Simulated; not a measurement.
# How the 4s states of K change at the (111) surface

A free-standing slab of K with (111) faces, 12 atomic layers thick. A PBEsol calculation by the program (a plane-wave cutoff of 420 eV and 6 × 6 × 1 k-points). Curves are smoothed (Gaussian, σ = 0.15 eV).

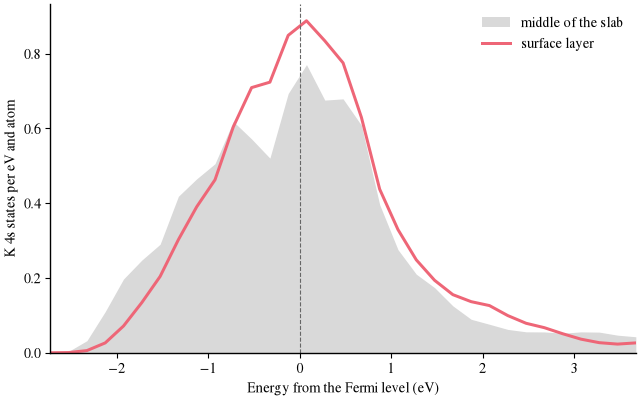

In the range drawn the filled K 4s states of a surface atom lie at −0.68 eV on average, those of an atom in the middle of the slab at −0.86 eV. At the Fermi level the surface atom has 0.87 K 4s states per eV, the inner one 0.74.

So thin a slab has no true bulk in its middle.

The run (SCF, states at listed k-points, fields at the nuclei and DOS, PBEsol, K, 12 atoms, k-mesh 6×6×1, cutoff 420 eV) took 1.9 min on 4 threads of Intel Xeon 6975P-C (Granite Rapids), shared host.
